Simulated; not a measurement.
## SiC: single-point calculation

SiC (F-43m, 32 atoms in the cell), computed with DFT PBE, scalar-relativistic, plane waves, PAW, no spin polarisation.

The structure derives from a Materials Project entry. It belongs to a series of runs on one base structure; here: the perfect crystal in a cell of 32 atoms.

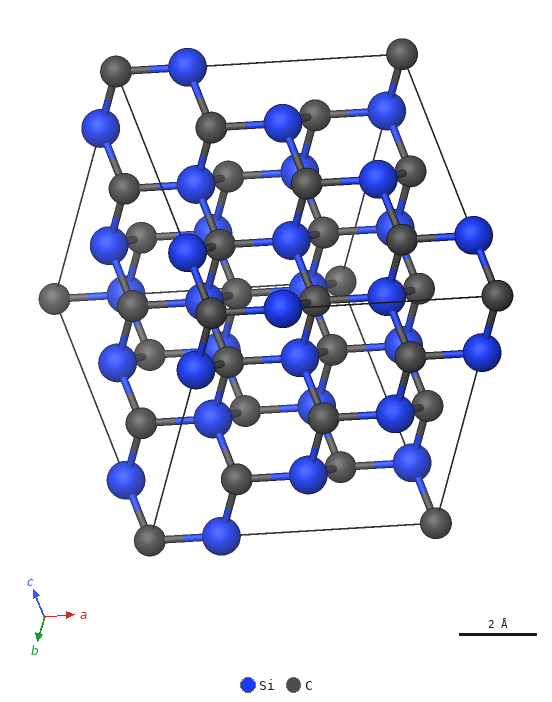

The input geometry (ball-and-stick view of the cell of the calculation, seen at an oblique angle).

Input file:
```yaml
crystal:
  lattice:
    - [4.3797259393, -4.3797259393, 4.3797259393]
    - [-4.3797259393, 4.3797259393, 4.3797259393]
    - [-4.3797259393, -4.3797259393, -4.3797259393]
  atoms:
    - { symbol: Si, position: [0.25, 0.0, 0.0] }
    - { symbol: Si, position: [0.5, 0.0, 0.75] }
    - { symbol: Si, position: [0.75, 0.0, 0.5] }
    - { symbol: Si, position: [0.0, 0.25, 0.0] }
    - { symbol: Si, position: [0.25, 0.25, 0.75] }
    - { symbol: Si, position: [0.0, 0.0, 0.25] }
    - { symbol: Si, position: [0.75, 0.5, 0.0] }
    - { symbol: Si, position: [0.5, 0.25, 0.5] }
    - { symbol: Si, position: [0.75, 0.25, 0.25] }
    - { symbol: Si, position: [0.0, 0.5, 0.75] }
    - { symbol: Si, position: [0.5, 0.75, 0.0] }
    - { symbol: Si, position: [0.25, 0.5, 0.5] }
    - { symbol: Si, position: [0.75, 0.75, 0.75] }
    - { symbol: Si, position: [0.5, 0.5, 0.25] }
    - { symbol: Si, position: [0.0, 0.75, 0.5] }
    - { symbol: Si, position: [0.25, 0.75, 0.25] }
    - { symbol: C, position: [0.25, 0.75, 0.0] }
    - { symbol: C, position: [0.5, 0.75, 0.75] }
    - { symbol: C, position: [0.75, 0.75, 0.5] }
    - { symbol: C, position: [0.0, 0.0, 1.0] }
    - { symbol: C, position: [0.25, 0.0, 0.75] }
    - { symbol: C, position: [0.0, 0.75, 0.25] }
    - { symbol: C, position: [0.75, 0.25, 0.0] }
    - { symbol: C, position: [0.5, 0.0, 0.5] }
    - { symbol: C, position: [0.75, 0.0, 0.25] }
    - { symbol: C, position: [0.0, 0.25, 0.75] }
    - { symbol: C, position: [0.5, 0.5, 0.0] }
    - { symbol: C, position: [0.25, 0.25, 0.5] }
    - { symbol: C, position: [0.75, 0.5, 0.75] }
    - { symbol: C, position: [0.5, 0.25, 0.25] }
    - { symbol: C, position: [0.0, 0.5, 0.5] }
    - { symbol: C, position: [0.25, 0.5, 0.25] }
basis:
  ecutwfc: 420
  xc_grid: 2
kpoints:
  mp_grid: { grid: [2, 2, 2], shift: [0.5, 0.5, 0.5] }
hamiltonian:
  xc: pbe
scf:
  occupations: { method: gaussian, width: 0.01 }
output:
  forces: true
  stress: true
  eigenvalues: true
  write_density: true
  write_potential: true
  elf: true
  volumetric_format: npy
```

Hardware: 4 threads of AMD EPYC (Zen 3), 189 GiB of memory available, shared host.

Command:
```bash
dft run input.yaml --threads 4 --pin off --max-ram 8192MiB --backend cpu --events-out ev --progress --plain --runs-dir out
```

What the program printed:
```
Engine: dft, x86_64-unknown-linux-gnu
Pseudopotentials: kind: paw
Pseudopotential: Si, paw, valence charge 4, recommended cutoff 420 eV (normal), Si.paw
Pseudopotential: C, paw, valence charge 4, recommended cutoff 420 eV (normal), C.paw
Functional definition: PBE
  parameter kappa = 0.804
  parameter beta = 0.06672455060314922
  exchange = pbe_x(kappa = kappa, mu = beta*pi^2/3)
  correlation = pbe_c(beta = beta)
Crystal: 32 atoms, lattice volume = 336.048 Å³
Basis set: ecut = 420 eV, 6603 PW (Γ), exchange–correlation on 108×108×108 points (8 copies of the dense FFT grid, shifted against one another)
Bands: 96, of which v1, the nominal top of the filled ones, is band 64 counted from 1 (63 counted from 0)
Symmetry: 384 space group operations
Space group: F-43m (ITA 216), of the structure as read, at distance tolerance 7.0e-5 Å
k-points: 2 of 8 (time reversal used)
Non-local potential: Si, projectors of the file, l = 0: 2, l = 1: 2, l = 2: 2
Non-local potential: C, projectors of the file, l = 0: 2, l = 1: 2, l = 2: 1
PAW form: soft (Blöchl's): semilocal exchange-correlation on the pseudo side does not see the compensation charge
PAW one-centre angular grid: Si, 110 points (default); XC on 64 Gauss nodes
PAW one-centre angular grid: C, 110 points (default); XC on 64 Gauss nodes
Initial density: superposition of atomic densities (neutral atoms: chi_scale 0, normalization atom), corrected by the library's trained network
Initial wavefunctions: pseudopotential atomic-orbital guess
Functional: x = pbe(κ = 0.804, μ = 0.2195149727645171), c = pbe(β = 0.06672455060314922)
SCF iter   1: F=—  HF=-14194.529599 eV  |F-HF|=—  |Δ(HF+E_count)|=         —  Δρ=2.12e-3  dr2=1.55e-2  ethr=1.77e-3  ⟨swp⟩=6.0  Hψ=860  notcnv=0  defer=10
preconditioner: auto → Resta (q_TF=auto, 2.323 Å⁻¹)  ε∞=4.7  [insulator: Δε(μ)=2.669 eV  Ē_g=11.858 eV  σ=0.010 eV  W_gap=1.00  n_scr=78 (ndim 8)  ℏωp=22.9 eV  f_vac=0.000  D(μ)=0.00/eV (n_scr^D=0)  ε∞_Penn≈4.7]
SCF iter   2: F=—  HF=-14194.528340 eV  |F-HF|=—  |Δ(HF+E_count)|=   1.26e-3  Δρ=7.05e-4  dr2=1.10e-3  ethr=1.21e-5  ⟨swp⟩=2.5  Hψ=341  notcnv=0  defer=44
SCF iter   3: F=—  HF=-14194.529070 eV  |F-HF|=—  |Δ(HF+E_count)|=   7.30e-4  Δρ=2.45e-4  dr2=8.43e-5  ethr=8.58e-7  ⟨swp⟩=2.0  Hψ=292  notcnv=0  defer=44
SCF iter   4: F=—  HF=-14194.529169 eV  |F-HF|=—  |Δ(HF+E_count)|=   9.94e-5  Δρ=3.03e-5  dr2=8.94e-7  ethr=6.58e-8  ⟨swp⟩=2.0  Hψ=245  notcnv=0  defer=44
SCF iter   5: F=—  HF=-14194.529171 eV  |F-HF|=—  |Δ(HF+E_count)|=   1.48e-6  Δρ=7.98e-6  dr2=1.15e-7  ethr=6.98e-10  ⟨swp⟩=2.5  Hψ=288  notcnv=0  defer=44
SCF iter   6: F=-14194.529171 eV  HF=-14194.529171 eV  |F-HF|=2.21e-9  |Δ(HF+E_count)|=   2.69e-7  Δρ=8.48e-7  dr2=2.30e-9  ethr=7.81e-11  ⟨swp⟩=15.5  Hψ=1329  notcnv=0
SCF 1 converged in 6 iterations: F = -14194.529171 eV  dr2 = 2.30e-9
  greatest PAW one-centre occupation: 0.643 electrons in one spin orbital (limit 2), on the C atom at site 31 (counted from 0), in its partial waves of l = 0
```

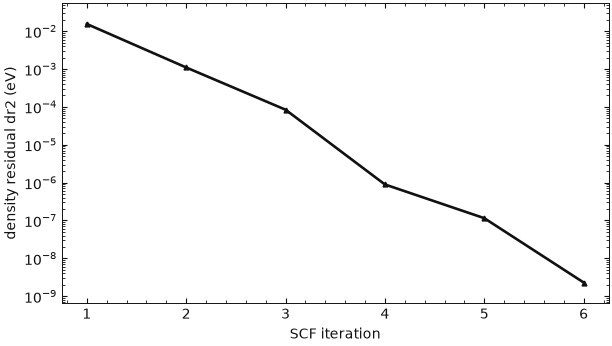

Convergence of the self-consistent field: density residual dr2 against the SCF iteration. The residual falls at every step.

```
SCF converged after 6 iterations
Free energy (F): -14194.529171 eV
Harris-Foulkes:  -14194.529171 eV  (|F-HF|=2.21e-9)
Internal energy: -14194.529171 eV  (E = F + TS)
E sigma→0 (E₀):  -14194.529171 eV
Fermi energy:    10.036489 eV
--- Per-component energies (eV) ---
  E_band       = 440.340636
  E_kinetic    = 2158.964802
  E_local      = -1685.362946  (includes V_loc(G=0)·N_el)
  E_nonlocal   = 826.547990
  E_hartree    = 515.447923
  E_xc         = -1683.834096
  E_vxc        = -1744.427896  (∫ρ·V_xc dr)
  E_paw        = -9792.355584  (= ΣΔE_a)
  E_vpaw       = -146.277883  (= ΣTr[D̂ρ^β])
  E_aug_tail   = 0.000182  (compensation charges beyond the density's cutoff)
  E_ewald      = -4533.937441
  E_smearing   = -0.000000  (= −TS)
  E_closure    = -0.000000  (closes the sum)
  Σ components = -14194.529171   (vs F -14194.529171, Δ=0.00e0)
--- Forces (eV/Å), atoms counted from 1 ---
  atom   1  Si    -0.00000000    -0.00000000    -0.00000000
  atom   2  Si    -0.00000000    -0.00000000     0.00000000
  atom   3  Si    -0.00000000    -0.00000000    -0.00000000
  atom   4  Si    -0.00000000    -0.00000000    -0.00000000
  atom   5  Si    -0.00000000    -0.00000000    -0.00000000
  atom   6  Si    -0.00000000    -0.00000000     0.00000000
  atom   7  Si    -0.00000000     0.00000000    -0.00000000
  atom   8  Si    -0.00000000     0.00000000    -0.00000000
  atom   9  Si    -0.00000000     0.00000000    -0.00000000
  atom  10  Si    -0.00000000    -0.00000000     0.00000000
  atom  11  Si    -0.00000000    -0.00000000     0.00000000
  atom  12  Si    -0.00000000    -0.00000000    -0.00000000
  atom  13  Si    -0.00000000    -0.00000000     0.00000000
  atom  14  Si    -0.00000000    -0.00000000    -0.00000000
  atom  15  Si    -0.00000000    -0.00000000    -0.00000000
  atom  16  Si    -0.00000000    -0.00000000    -0.00000000
  atom  17  C      0.00000000     0.00000000     0.00000000
  atom  18  C      0.00000000    -0.00000000    -0.00000000
  atom  19  C      0.00000000     0.00000000    -0.00000000
  atom  20  C      0.00000000     0.00000000     0.00000000
  atom  21  C      0.00000000    -0.00000000    -0.00000000
  atom  22  C      0.00000000     0.00000000     0.00000000
  atom  23  C      0.00000000    -0.00000000    -0.00000000
  atom  24  C     -0.00000000     0.00000000    -0.00000000
  atom  25  C      0.00000000     0.00000000    -0.00000000
  atom  26  C      0.00000000    -0.00000000     0.00000000
  atom  27  C      0.00000000    -0.00000000    -0.00000000
  atom  28  C     -0.00000000     0.00000000    -0.00000000
  atom  29  C      0.00000000    -0.00000000     0.00000000
  atom  30  C      0.00000000     0.00000000    -0.00000000
  atom  31  C      0.00000000     0.00000000     0.00000000
  atom  32  C      0.00000000     0.00000000    -0.00000000
  max |Σ_I F_I| component: 3.94e-26 eV/Å
--- Stress (GPa, compression-positive) ---
        0.018775       0.000000       0.000000
       -0.000000       0.018775       0.000000
        0.000000      -0.000000       0.018775
  P = ⅓ Tr σ = 0.0188 GPa (0.188 kbar)
--- Band table (eV) ---
  k-point 0: bands = ["-4.8122", "-4.8122", "-4.8122", "-4.8122", "-2.0973", "-2.0973", "-2.0973", "-2.0973", "-2.0973", "-2.0973", "-2.0973", "-2.0973", "-2.0973", "-2.0973", "-2.0973", "-2.0973", "2.2801", "2.2801", "2.2801", "2.2801", "2.2801", "2.2801", "2.2801", "2.2801", "2.2801", "2.2801", "2.2801", "2.2801", "5.0283", "5.0283", "5.0283", "5.0283", "5.3721", "5.3721", "5.3721", "5.3721", "5.3721", "5.3721", "5.3721", "5.3721", "5.3721", "5.3721", "5.3721", "5.3721", "7.0060", "7.0060", "7.0060", "7.0060", "7.0060", "7.0060", "7.0060", "7.0060", "7.0060", "7.0060", "7.0060", "7.0060", "8.6908", "8.6908", "8.6908", "8.6908", "8.6908", "8.6908", "8.6908", "8.6908", "13.0000", "13.0000", "13.0000", "13.0000", "13.0000", "13.0000", "13.0000", "13.0000", "13.0000", "13.0000", "13.0000", "13.0000", "15.1451", "15.1451", "15.1451", "15.1451", "17.1092", "17.1092", "17.1092", "17.1092", "17.1092", "17.1092", "17.1092", "17.1092", "17.1708", "17.1708", "17.1708", "17.1708", "17.1708", "17.1708", "17.1708", "17.1708"]
  k-point 1: bands = ["-5.5917", "-4.0475", "-4.0475", "-4.0475", "-4.0475", "-2.7786", "-2.7786", "-2.7786", "-2.7786", "-2.5902", "-1.6023", "-1.6023", "-1.6023", "-1.6023", "-0.9375", "-0.9375", "1.8090", "1.8090", "1.8090", "1.8090", "1.8429", "1.8429", "2.4954", "2.4954", "2.4954", "2.4954", "3.3781", "4.0959", "4.0959", "4.0959", "4.0959", "4.8259", "4.8259", "4.8259", "4.8259", "5.2715", "5.2715", "5.2969", "5.2969", "6.4621", "6.4621", "6.4621", "6.4621", "6.4633", "6.4633", "6.4942", "6.4942", "6.4942", "6.4942", "6.8890", "6.8890", "6.8890", "6.8890", "8.0269", "8.0269", "8.0269", "8.0269", "8.1727", "8.1802", "8.1802", "8.1802", "8.1802", "8.6042", "8.6042", "11.3822", "12.3438", "12.3438", "14.0617", "14.2984", "14.2984", "14.2984", "14.2984", "14.6080", "14.6080", "14.6080", "14.6080", "15.0274", "15.0274", "15.0274", "15.0274", "15.2314", "15.2314", "15.3870", "16.3397", "16.3909", "16.3909", "16.3909", "16.3909", "16.8103", "16.8103", "16.8103", "16.8103", "17.1476", "17.1476", "17.1476", "17.1476"]
```

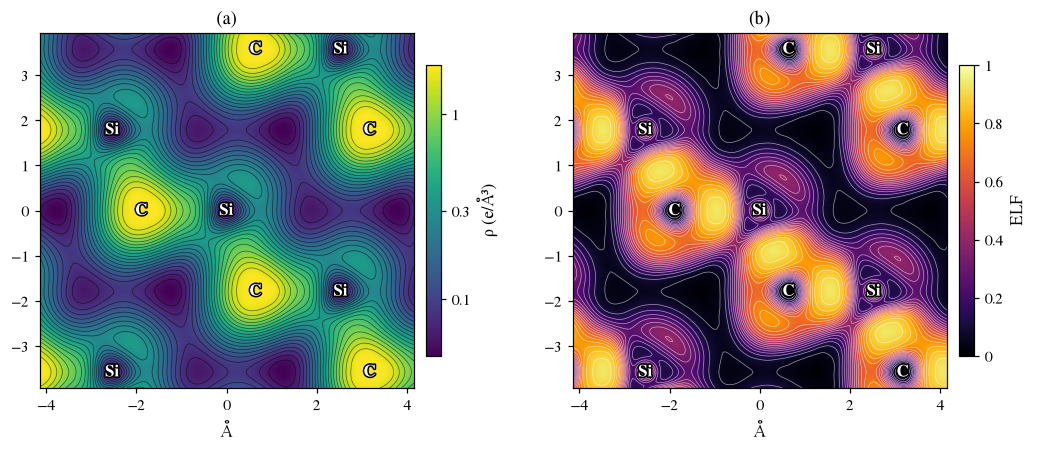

(a) valence charge density (pseudo); (b) ELF on the (100) plane of the calculation cell. The plane passes through Si and C nuclei. Si–C (1.90 Å): ρ is about 0.87 e/Å³ halfway; the ELF peaks at about 0.95 between the atoms (a covalent bond). Away from the nuclei the density in this plane falls to 0.05 e/Å³ at its lowest. In a PAW calculation such maps are meaningful between the atoms, not at the nuclei.

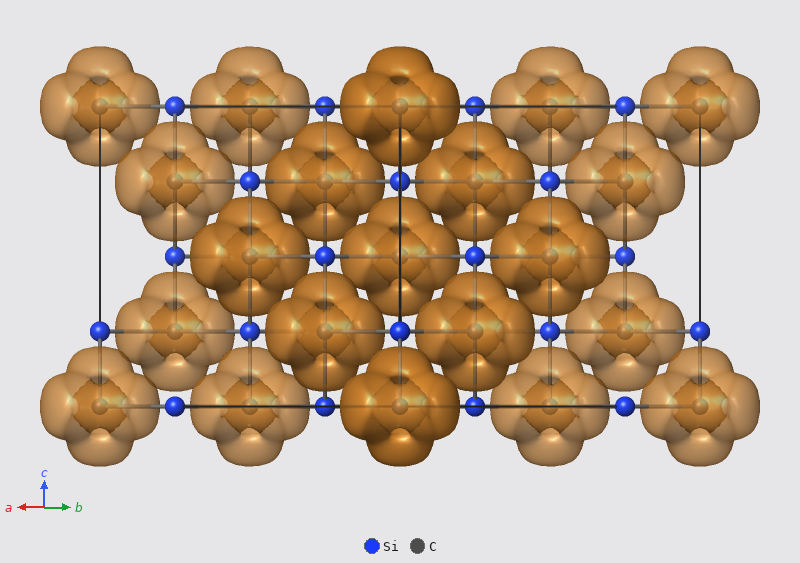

Isosurface of the ELF at 0.7 (orange), seen along [110]. Core shells and regions of very low density are left out. Sticks mark near contacts. The outline is the calculation cell. Values along the shortest contacts: Si–C (1.90 Å): the ELF peaks at about 0.95 between the atoms (a shared electron pair).

Summary:

| quantity | value |
| --- | --- |
| outcome | converged |
| space group (tolerance 0.01 Å) | F-43m (216) |
| electrons treated | 128 |
| free energy | −14194.5292 eV |
| Fermi energy | 10.036 eV |
| gap on the k-point mesh | 2.69 eV |
| pressure | 0.02 GPa |
| largest force (length of the vector) | under 0.001 eV/Å |
| wall time | 12 s (CPU time 23 s) |
| peak memory | 0.64 GiB |
